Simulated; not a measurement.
# Cost against accuracy in the optics of ZrGeSe

Aim: to see which settings the spectrum of ZrGeSe depends on, and what each costs. The cell comes from an older database entry, whose edges can differ from later determinations, mostly by under a per cent.

Method: DFT, PBEsol, plane-wave PAW, default files, scalar-relativistic, independent-particle optical response without local fields.

The database entry behind the starting cell differs from later determinations by our own check (about 0.4 % short), so it need not match the best structure at ambient conditions.

## 1. The structure

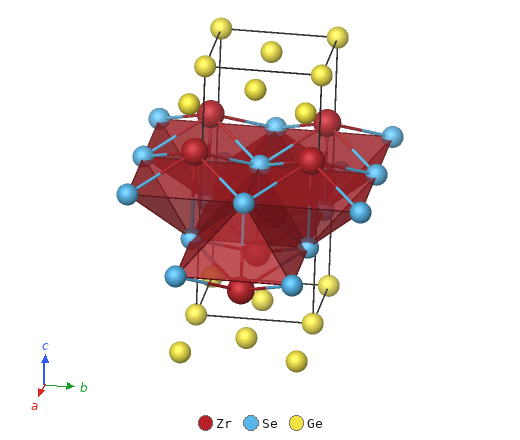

The starting structure, seen slightly off an axis (zirconium red, selenium blue, germanium yellow). 2×1×1 cells are drawn. Some periodic images of atoms are drawn too.

## 2. Spectrum

The spectrum is a sum over vertical transitions between filled and empty bands at the fixed density, so many empty bands are needed.

Contents of input.yaml:

```yaml
crystal:
  lattice:
    - [3.69, 0.0, 0.0]
    - [0.0, 3.69, 0.0]
    - [0.0, 0.0, 8.24]
  atoms:
    - { symbol: Zr, position: [0.5, 0.0, 0.732] }
    - { symbol: Zr, position: [0.0, 0.5, 0.268] }
    - { symbol: Se, position: [0.5, 0.0, 0.382] }
    - { symbol: Se, position: [0.0, 0.5, 0.618] }
    - { symbol: Ge, position: [0.5, 0.5, 0.0] }
    - { symbol: Ge, position: [0.0, 0.0, 0.0] }
kpoints:
  mp_grid: { grid: [8, 8, 4] }
scf:
  occupations: { method: fermi_dirac, width: 0.05 }
hamiltonian:
  xc: pbesol
  pseudopotentials: { kind: paw }
output:
  optics:
    e_range: [0, 20]
    de: 0.05
    sigma: 0.1
    drude_damping: 0.05
    nscf_kmesh: { grid: [10, 10, 4] }
    bands: { spectra_wanted_up_to: 20 }
```

Command:

```console
$ dft run input.yaml --threads 4 --pin off --max-ram 8192MiB --backend cpu --events-out ev --progress --plain --runs-dir out
```

Numbers of over 12 decimals in the logs are rounded to 6 here.

Log:

```text
[...]
Crystal: 6 atoms, lattice volume = 112.197 Å³
Basis set: ecut = 420 eV, 2211 PW (Γ)
Bands: 51, of which v1, the nominal top of the filled ones, is band 42 counted from 1 (41 counted from 0)
[...]
Space group: P4/nmm (ITA 129), of the structure as read, at distance tolerance 4.8e-5 Å
k-points: 45 of 256
[...]
preconditioner: auto → Resta (q_TF=auto, 2.600 Å⁻¹)  ε∞=6.4  [insulator: Δε(μ)=0.130 eV  Ē_g=8.018 eV  σ=0.050 eV  W_gap=0.51  n_scr=38 (ndim 8)  ℏωp=18.6 eV  f_vac=0.000  D(μ)=0.97/eV (n_scr^D=2)  ε∞_Penn≈6.4]
[...]
SCF 1 converged in 10 iterations: F = -27619.504034 eV  dr2 = 8.17e-13
[...]
SCF converged after 10 iterations
Free energy (F): -27619.504034 eV
[...]
Fermi energy:    14.286458 eV
[...]
(head of the table of spectra)
# intraband_term = drude
# n_periodic_directions = 3
# eps1_interband_at_0(xx yy zz xy xz yz) = 386.979284 386.979284 68.573391 -0.000000 -0.000000 -0.000000
# eps1_interband_at_0_completed(xx yy zz) = 387.021706 387.021706 68.616159
# k_sum = mesh_cells
# eps2_relative_error = 0.0006
# drude_weight_relative_error = 0.0064
# eps1_interband_at_0_relative_error = 0.0160
# f_sum_interband_n_eff(xx yy zz) = 42.796120 42.796120 43.736178
# f_sum_interband_n_eff_momentum_only(xx yy zz) = 38.231988 38.231988 39.122784
# fermi_ev = 14.270186
# fermi_mp_grid = 10 10 4
# fermi_mp_shift = 0 0 0
# occupation_method = fermi_dirac
# smearing_width_ev = 5e-2
# drude_damping_ev = 5e-2
# drude_plasma_energy_squared_ev2(xx yy zz xy xz yz) = 14.755380 14.755380 1.771258 -0.000000 -0.000000 -0.000000
# drude_plasma_energy_ev(xx yy zz) = 3.841273 3.841273 1.330886
# f_sum_intraband_n_eff(xx yy zz) = 1.200648 1.200648 0.144128
# f_sum_n_eff(xx yy zz) = 43.996768 43.996768 43.880305 of n_electrons = 84.000000
```

Run time: 4 min. Hardware: 4 threads of Arm Neoverse V2, shared host; peak memory 2.7 GiB.

Read-outs, printed or worked out from the files:

| Property | Result |
| --- | --- |
| main peak of the optical conductivity above 1 eV, first axis | 4.737 eV |
| Drude plasma energy, first axis | 3.841 eV |
| bands summed | 109 |
| spectra valid up to | 30.15 eV |
| program's estimate of the k-sum error in Im epsilon | 0.06 % |
| electrons in the f-sum | 44.00 |

Table of Im ε by photon energy; read off at these points:

| photon energy (eV) | E ∥ x or y | E ∥ z |
| --- | --- | --- |
| 1.0 | 10.4 | 7.14 |
| 1.4 | 24.7 | 9.38 |
| 2.0 | 19.7 | 21.5 |
| 3.0 | 16.6 | 23.5 |
| 3.7 | 17.5 | 28.3 |
| 4.0 | 15.2 | 18.1 |
| 4.7 | 18.0 | 16.2 |
| 5.0 | 14.2 | 12.9 |
| 6.0 | 10.1 | 9.43 |
| 7.0 | 6.69 | 4.87 |
| 8.0 | 4.13 | 5.79 |
| 9.0 | 3.15 | 2.66 |
| 10.0 | 2.17 | 3.14 |
| 11.0 | 1.98 | 2.80 |
| 12.0 | 1.50 | 1.51 |
| 13.0 | 1.07 | 1.16 |
| 14.0 | 0.842 | 0.832 |
| 15.0 | 0.692 | 0.633 |
| 16.0 | 0.520 | 0.492 |
| 17.0 | 0.304 | 0.371 |
| 18.0 | 0.222 | 0.346 |
| 19.0 | 0.226 | 0.238 |
| 20.0 | 0.171 | 0.180 |

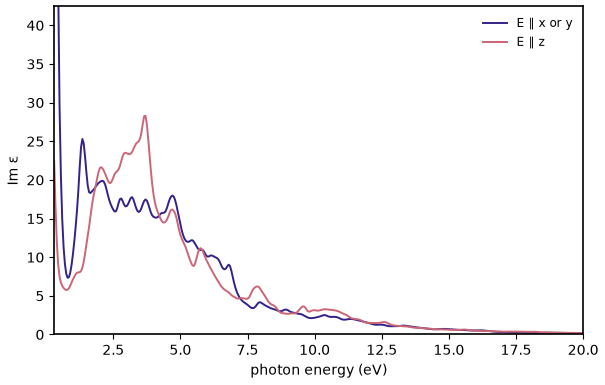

Im ε, plotted against photon energy.

## 3. Functional r2SCAN

Against step 2, at the same geometry, the functional and the cutoff change.

One rung up from the GGA: a meta-GGA.

This step: DFT, r2SCAN, plane-wave PAW, default files, scalar-relativistic, independent-particle optical response without local fields.

input.yaml: that of step 2 with these lines changed.

```diff
@@ -17,3 +17,3 @@
 hamiltonian:
-  xc: pbesol
+  xc: r2scan
   pseudopotentials: { kind: paw }
```

Total energies of two functionals don't compare. The cutoff isn't typed and follows the default for these files.

Log:

```text
[...]
Crystal: 6 atoms, lattice volume = 112.197 Å³
Basis set: ecut = 500 eV, 2887 PW (Γ), exchange–correlation on 108×108×256 points (64 copies of the dense FFT grid, shifted against one another)
Bands: 51, of which v1, the nominal top of the filled ones, is band 42 counted from 1 (41 counted from 0)
[...]
k-points: 45 of 256
[...]
SCF 1 converged in 11 iterations: F = -27959.126252 eV  dr2 = 3.49e-12
[...]
SCF converged after 11 iterations
Free energy (F): -27959.126252 eV
[...]
Fermi energy:    14.471223 eV
[...]
(head of the table of spectra)
# intraband_term = drude
# n_periodic_directions = 3
[...]
# eps1_interband_at_0_completed(xx yy zz) = 468.370825 468.370825 60.676636
# k_sum = mesh_cells
# eps2_relative_error = 0.0006
# drude_weight_relative_error = 0.0101
# eps1_interband_at_0_relative_error = 0.0080
# f_sum_interband_n_eff(xx yy zz) = 44.927746 44.927746 45.808851
# f_sum_interband_n_eff_momentum_only(xx yy zz) = 36.539722 36.539722 37.253980
# fermi_ev = 14.459321
# fermi_mp_grid = 10 10 4
# fermi_mp_shift = 0 0 0
# occupation_method = fermi_dirac
# smearing_width_ev = 5e-2
# drude_damping_ev = 5e-2
[...]
# drude_plasma_energy_ev(xx yy zz) = 3.683758 3.683758 1.177594
# f_sum_intraband_n_eff(xx yy zz) = 1.104200 1.104200 0.112838
# f_sum_n_eff(xx yy zz) = 46.031946 46.031946 45.921689 of n_electrons = 84.000000
```

Wall time 4.4 min (4 threads); peak memory 3.1 GiB; 17 min of CPU time.

Read-outs, printed or worked out from the files:

* main peak of the optical conductivity above 1 eV, first axis: 5.104 eV
* Drude plasma energy, first axis: 3.684 eV
* spectra valid up to: 31.69 eV
* electrons in the f-sum: 46.03

The Im ε, E ∥ x or y has structure finer than the step of the table below, so its rows give means over 1 eV, whole bins alone (the curve runs from 0.3 to 20 eV). Peaks (eV: height): base run 1.4: 25.3; functional r2SCAN 1.5: 18.8, 3.5: 15.8, 5.1: 15.7.

The runs together, line E ∥ x or y. Im ε, E ∥ x or y against photon energy; means over each step:

| photon energy (eV) | base run | functional r2SCAN |
| --- | --- | --- |
| 1 | 15.5 | 11.3 |
| 2 | 18.7 | 17.5 |
| 3 | 16.8 | 14.3 |
| 4 | 16.0 | 14.1 |
| 5 | 14.7 | 14.1 |
| 6 | 10.5 | 10.4 |
| 7 | 6.63 | 8.30 |
| 8 | 3.68 | 4.12 |
| 9 | 2.97 | 3.32 |
| 10 | 2.32 | 2.61 |
| 11 | 2.10 | 2.35 |
| 12 | 1.53 | 2.02 |
| 13 | 1.12 | 1.41 |
| 14 | 0.842 | 1.09 |
| 15 | 0.667 | 0.793 |
| 16 | 0.526 | 0.649 |
| 17 | 0.314 | 0.497 |
| 18 | 0.221 | 0.298 |
| 19 | 0.222 | 0.216 |

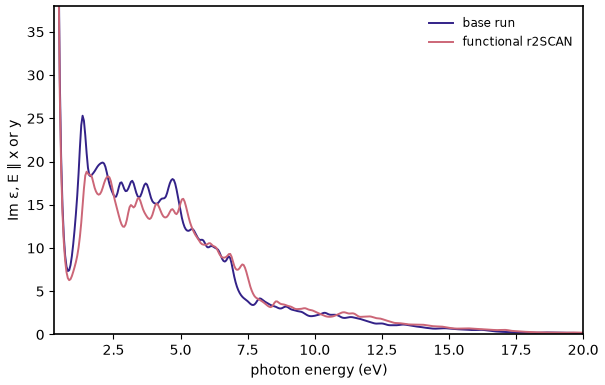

Im ε, E ∥ x or y against photon energy.

The conductivity's main peak above 1 eV goes from 4.74 to 5.10 eV and the Drude plasma energy along the first axis goes from 3.84 to 3.68 eV, at about the same cost.

## 4. Functional LDA

The cell stays as it is, so only the potential changes with the functional.

This step: DFT, LDA, plane-wave PAW, default files, scalar-relativistic, independent-particle optical response without local fields.

input.yaml: that of step 3 with these lines changed.

```diff
@@ -17,3 +17,3 @@
 hamiltonian:
-  xc: r2scan
+  xc: lda
   pseudopotentials: { kind: paw }
```

Log:

```text
[...]
Crystal: 6 atoms, lattice volume = 112.197 Å³
Basis set: ecut = 420 eV, 2211 PW (Γ)
Bands: 51, of which v1, the nominal top of the filled ones, is band 42 counted from 1 (41 counted from 0)
[...]
k-points: 45 of 256
[...]
SCF 1 converged in 10 iterations: F = -27359.838847 eV  dr2 = 1.28e-12
[...]
SCF converged after 10 iterations
Free energy (F): -27359.838847 eV
[...]
Fermi energy:    14.105292 eV
[...]
(head of the table of spectra)
# intraband_term = drude
# n_periodic_directions = 3
[...]
# eps1_interband_at_0_completed(xx yy zz) = 383.265889 383.265889 68.280018
# k_sum = mesh_cells
# eps2_relative_error = 0.0006
# drude_weight_relative_error = 0.0061
# eps1_interband_at_0_relative_error = 0.0175
# f_sum_interband_n_eff(xx yy zz) = 42.746514 42.746514 43.728182
# f_sum_interband_n_eff_momentum_only(xx yy zz) = 38.218011 38.218011 39.156075
# fermi_ev = 14.089638
# fermi_mp_grid = 10 10 4
# fermi_mp_shift = 0 0 0
# occupation_method = fermi_dirac
# smearing_width_ev = 5e-2
# drude_damping_ev = 5e-2
[...]
# drude_plasma_energy_ev(xx yy zz) = 3.904864 3.904864 1.315463
# f_sum_intraband_n_eff(xx yy zz) = 1.240730 1.240730 0.140807
# f_sum_n_eff(xx yy zz) = 43.987244 43.987244 43.868988 of n_electrons = 84.000000
```

The job ended after 3.5 min (4 threads; peak memory 2.7 GiB).

Read-outs, printed or worked out from the files:

* main peak of the optical conductivity above 1 eV, first axis: 4.706 eV
* Drude plasma energy, first axis: 3.905 eV
* spectra valid up to: 30.16 eV
* electrons in the f-sum: 43.99

The runs together, line E ∥ x or y. Im ε, E ∥ x or y against photon energy; read off at these points:

```csv
photon energy (eV),base run,functional LDA
1.0,10.4,10.6
1.4,24.7,24.4
2.0,19.7,20.0
3.0,16.6,16.5
4.0,15.2,15.2
4.7,18.0,18.3
5.0,14.2,13.7
6.0,10.1,9.76
7.0,6.69,6.23
8.0,4.13,4.02
9.0,3.15,3.03
10.0,2.17,2.13
11.0,1.98,1.96
12.0,1.50,1.50
13.0,1.07,1.07
14.0,0.842,0.858
15.0,0.692,0.708
16.0,0.520,0.527
17.0,0.304,0.311
18.0,0.222,0.227
19.0,0.226,0.232
20.0,0.171,0.178
```

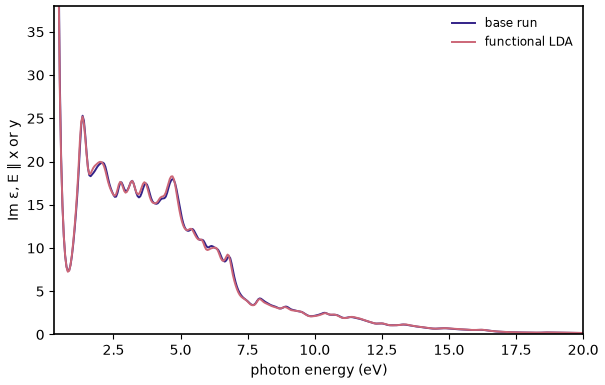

Im ε, E ∥ x or y, plotted against photon energy.

The conductivity's main peak above 1 eV goes from 4.74 to 4.71 eV and the Drude plasma energy along the first axis goes from 3.84 to 3.90 eV, at about the same cost.

## 5. Spin-orbit coupling

Does spin-orbit coupling matter here? It needs spinor wave functions, so it costs several times more.

This step: DFT, PBEsol, plane-wave PAW, default files, with spin-orbit coupling, independent-particle optical response without local fields.

input.yaml: that of step 4 with these lines changed.

```diff
@@ -17,4 +17,7 @@
 hamiltonian:
-  xc: lda
-  pseudopotentials: { kind: paw }
+  xc: pbesol
+  pseudopotentials: { kind: paw_fr }
+magnetization:
+  noncollinear: true
+  spin_orbit: true
 output:
```

Log:

```text
Engine: dft, aarch64-unknown-linux-gnu
Pseudopotentials: kind: paw_fr
Pseudopotential: Zr, paw_fr, valence charge 12, recommended cutoff 420 eV (normal), Zr.paw#standard-fr
Pseudopotential: Se, paw_fr, valence charge 16, recommended cutoff 420 eV (normal), Se.paw#standard-fr
Pseudopotential: Ge, paw_fr, valence charge 14, recommended cutoff 420 eV (normal), Ge.paw#standard-fr
Functional definition: PBEsol
  exchange = pbesol_x
  correlation = pbesol_c
non-collinear run that drives no moment, with spin-orbit: no starting moment large enough to seed its density (crystal.atoms[].spin), no starting occupations that ask for one, no magnetisation constraint and no magnetic field, so the semilocal B_xc is pinned to zero
Crystal: 6 atoms, lattice volume = 112.197 Å³
Basis set: ecut = 420 eV, 2211 PW (Γ)
Bands: 102, of which v1, the nominal top of the filled ones, is band 84 counted from 1 (83 counted from 0)
Symmetry: 16 space group operations + 16 with time reversal
Magnetic group: BNS 129.412 (UNI 1072), of the structure as read, at distance tolerance 4.8e-5 Å
k-points: 45 of 256
Projection manifold: j_resolved (fully-relativistic pseudo-atomic orbitals)
Non-local potential: Zr, projectors of the file, l = 0: 3, l = 1: 4, l = 2: 4, l = 3: 4
Non-local potential: Se, projectors of the file, l = 0: 2, l = 1: 4, l = 2: 6, l = 3: 2
Non-local potential: Ge, projectors of the file, l = 0: 2, l = 1: 4, l = 2: 6, l = 3: 2
PAW form: soft (Blöchl's): semilocal exchange-correlation on the pseudo side does not see the compensation charge
PAW frozen core: Zr, regenerated for the run's functional, and the local potential with it (the file was generated under x = pbe(κ = 0.804, μ = 0.219515), c = pbe(β = 0.066725))
PAW frozen core: Se, regenerated for the run's functional, and the local potential with it (the file was generated under x = pbe(κ = 0.804, μ = 0.219515), c = pbe(β = 0.066725))
PAW frozen core: Ge, regenerated for the run's functional, and the local potential with it (the file was generated under x = pbe(κ = 0.804, μ = 0.219515), c = pbe(β = 0.066725))
PAW one-centre angular grid: Zr, 590 points (default); XC on 64 Gauss nodes
PAW one-centre angular grid: Se, 590 points (default); XC on 96 Gauss nodes
PAW one-centre angular grid: Ge, 590 points (default); XC on 64 Gauss nodes
Initial density: superposition of atomic densities (chi_scale 0.1, normalization cell, long waves kept (reshape's long-wave potential 0.50 eV rms))
Initial wavefunctions: pseudopotential atomic-orbital guess
Functional: x = pbesol(κ = 0.804, μ = 0.123457), c = pbesol(β = 0.046)
SCF iter   1: F=—  HF=-27630.274897 eV  |F-HF|=—  |Δ(HF+E_count)|=         —  Δρ=9.26e-2  dr2=5.87e1  dr2_m=0.00e0 (ungated)  ethr=3.10e-3  |M|=0.00e0 ∫|m|=0.00e0 μB  |m|>n=0.0e0 m-floor=0.0e0 τ_xc=0.0e0  β_m=0.30  ⟨swp⟩=5.6  Hψ=10951  notcnv=0  defer=8
[...]
SCF iter   3: F=—  HF=-27622.540582 eV  |F-HF|=—  |Δ(HF+E_count)|=    3.83e0  Δρ=2.19e-2  dr2=5.07e0  dr2_m=0.00e0 (ungated)  ethr=3.10e-3  |M|=0.00e0 ∫|m|=0.00e0 μB  |m|>n=0.0e0 m-floor=0.0e0 τ_xc=0.0e0  β_m=0.61  ⟨swp⟩=3.3  Hψ=3338  notcnv=0  defer=310
SCF iter   4: F=—  HF=-27621.772064 eV  |F-HF|=—  |Δ(HF+E_count)|=   7.69e-1  Δρ=1.02e-2  dr2=4.90e-1  dr2_m=0.00e0 (ungated)  ethr=3.10e-3  |M|=0.00e0 ∫|m|=0.00e0 μB  |m|>n=0.0e0 m-floor=0.0e0 τ_xc=0.0e0  β_m=0.71  ⟨swp⟩=2.5  Hψ=3172  notcnv=0  defer=360
SCF iter   5: F=—  HF=-27621.693860 eV  |F-HF|=—  |Δ(HF+E_count)|=   7.82e-2  Δρ=4.65e-3  dr2=3.39e-2  dr2_m=0.00e0 (ungated)  ethr=5.83e-4  |M|=0.00e0 ∫|m|=0.00e0 μB  |m|>n=0.0e0 m-floor=0.0e0 τ_xc=0.0e0  β_m=0.86  ⟨swp⟩=2.4  Hψ=3064  notcnv=0  defer=340
SCF iter   6: F=—  HF=-27621.683898 eV  |F-HF|=—  |Δ(HF+E_count)|=   9.96e-3  Δρ=1.14e-3  dr2=3.43e-3  dr2_m=0.00e0 (ungated)  ethr=4.04e-5  |M|=0.00e0 ∫|m|=0.00e0 μB  |m|>n=0.0e0 m-floor=0.0e0 τ_xc=0.0e0  β_m=0.82  ⟨swp⟩=2.3  Hψ=4353  notcnv=0  defer=320
SCF iter   7: F=—  HF=-27621.682883 eV  |F-HF|=—  |Δ(HF+E_count)|=   1.01e-3  Δρ=5.91e-4  dr2=4.16e-4  dr2_m=0.00e0 (ungated)  ethr=4.08e-6  |M|=0.00e0 ∫|m|=0.00e0 μB  |m|>n=0.0e0 m-floor=0.0e0 τ_xc=0.0e0  β_m=0.73  ⟨swp⟩=2.0  Hψ=3218  notcnv=0  defer=320
SCF iter   8: F=—  HF=-27621.682669 eV  |F-HF|=—  |Δ(HF+E_count)|=   2.15e-4  Δρ=1.99e-4  dr2=5.60e-5  dr2_m=0.00e0 (ungated)  ethr=4.95e-7  |M|=0.00e0 ∫|m|=0.00e0 μB  |m|>n=0.0e0 m-floor=0.0e0 τ_xc=0.0e0  β_m=0.87  ⟨swp⟩=2.0  Hψ=3692  notcnv=0  defer=320
SCF iter   9: F=—  HF=-27621.682668 eV  |F-HF|=—  |Δ(HF+E_count)|=   2.14e-7  Δρ=6.74e-5  dr2=8.60e-6  dr2_m=0.00e0 (ungated)  ethr=6.66e-8  |M|=0.00e0 ∫|m|=0.00e0 μB  |m|>n=0.0e0 m-floor=0.0e0 τ_xc=0.0e0  β_m=0.93  ⟨swp⟩=2.0  Hψ=3778  notcnv=0  defer=320
SCF iter  10: F=—  HF=-27621.682662 eV  |F-HF|=—  |Δ(HF+E_count)|=   5.88e-6  Δρ=1.36e-5  dr2=4.67e-7  dr2_m=0.00e0 (ungated)  ethr=1.02e-8  |M|=0.00e0 ∫|m|=0.00e0 μB  |m|>n=0.0e0 m-floor=0.0e0 τ_xc=0.0e0  β_m=0.97  ⟨swp⟩=2.0  Hψ=2678  notcnv=0  defer=320
SCF iter  11: F=—  HF=-27621.682503 eV  |F-HF|=—  |Δ(HF+E_count)|=   1.60e-4  Δρ=3.80e-6  dr2=2.04e-8  dr2_m=0.00e0 (ungated)  ethr=5.56e-10  |M|=0.00e0 ∫|m|=0.00e0 μB  |m|>n=0.0e0 m-floor=0.0e0 τ_xc=0.0e0  β_m=0.98  ⟨swp⟩=2.3  Hψ=3036  notcnv=0  defer=320
SCF iter  12: F=—  HF=-27621.682503 eV  |F-HF|=—  |Δ(HF+E_count)|=   2.16e-9  Δρ=1.08e-6  dr2=1.56e-9  dr2_m=0.00e0 (ungated)  ethr=2.42e-11  |M|=0.00e0 ∫|m|=0.00e0 μB  |m|>n=0.0e0 m-floor=0.0e0 τ_xc=0.0e0  β_m=0.99  ⟨swp⟩=2.3  Hψ=3962  notcnv=0  defer=320
SCF iter  13: F=—  HF=-27621.682503 eV  |F-HF|=—  |Δ(HF+E_count)|=  2.26e-10  Δρ=3.36e-7  dr2=1.30e-10  dr2_m=0.00e0 (ungated)  ethr=1.86e-12  |M|=0.00e0 ∫|m|=0.00e0 μB  |m|>n=0.0e0 m-floor=0.0e0 τ_xc=0.0e0  β_m=1.00  ⟨swp⟩=2.2  Hψ=3734  notcnv=0  defer=320
SCF iter  14: F=—  HF=-27621.682503 eV  |F-HF|=—  |Δ(HF+E_count)|=  1.82e-11  Δρ=8.77e-8  dr2=1.25e-11  dr2_m=0.00e0 (ungated)  ethr=1.00e-12  |M|=0.00e0 ∫|m|=0.00e0 μB  |m|>n=0.0e0 m-floor=0.0e0 τ_xc=0.0e0  β_m=0.93  ⟨swp⟩=1.5  Hψ=2323  notcnv=0  defer=320
SCF iter  15: F=-27621.682503 eV  HF=-27621.682503 eV  |F-HF|=3.64e-12  |Δ(HF+E_count)|=  1.46e-11  Δρ=2.56e-8  dr2=5.84e-13  dr2_m=0.00e0 (ungated)  ethr=1.00e-12  |M|=0.00e0 ∫|m|=0.00e0 μB  |m|>n=0.0e0 m-floor=0.0e0 τ_xc=0.0e0  ⟨swp⟩=9.6  Hψ=7947  notcnv=0
SCF 1 converged in 15 iterations: F = -27621.682503 eV  dr2 = 5.84e-13
[...]
NSCF: frozen V_eff on 63 k-points
```

It took 29 min on 4 threads; peak memory 4.6 GiB.

The run was cut off at the time limit after its SCF cycle had converged; no result of it is taken.

(Continued in part 2 of 2.)

[Logs are printed without paths, hosts, clocks, repeated set-up lines and the standing remarks that a program may print on its own settings, such as how far it seeks lower states.]

[Hosts, paths, dates, database ids (printed as entryN), source tags and the programs' standing remarks are cut or masked in the printed files.]
